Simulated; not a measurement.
# YAl₃: a superstructure and its bands

YAl₃ in the cubic space group Pm3̄m, a = 4.240 Å. Its primitive cell is four times as large as that of a simpler lattice with one atom a cell, if the elements that take turns on its sites are counted as one. The map shows how much of each wave vector k of the small cell the states hold. For this picture levels are drawn 200 meV wide (full width at half height); bright means much weight. Calculated with the r²SCAN functional (a plane-wave cutoff of 500 eV and 8 × 8 × 8 k-points). Zero is the Fermi level. Labels are those of the small cell's zone, taken as ideal.

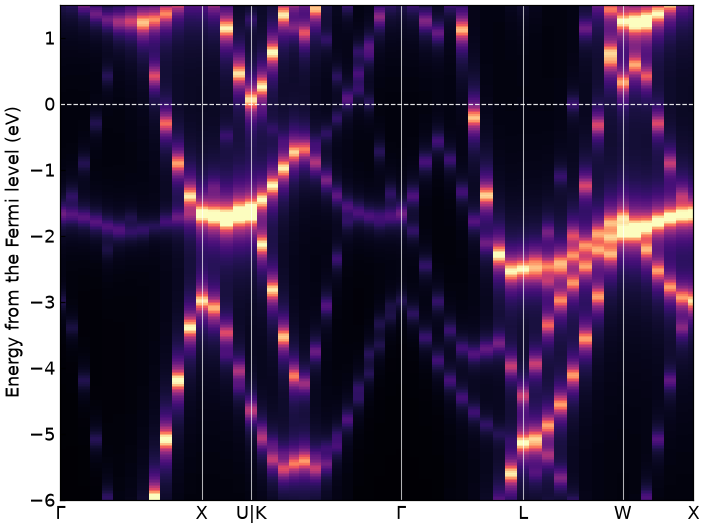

Between −5.0 eV and the Fermi level, 19 % of the weight lies in levels that hold at least 0.8 of a state (levels at one energy counted together), and 47 % in levels under half. Parts of the simple lattice's bands survive, others are split by the order. Deeper bands aren't counted, and may be mixed less or more.

Spin–orbit coupling is left out. The structure is taken as given: this run doesn't tell whether it is the form that the compound takes at room conditions.

The run (SCF, states at listed k-points, bands and DOS, r2SCAN, YAl3, 4 atoms, k-mesh 8×8×8, cutoff 500 eV, dense mesh 12×12×12) took 3.3 s on 4 threads of AMD EPYC 9R14 (Zen 4), shared host.
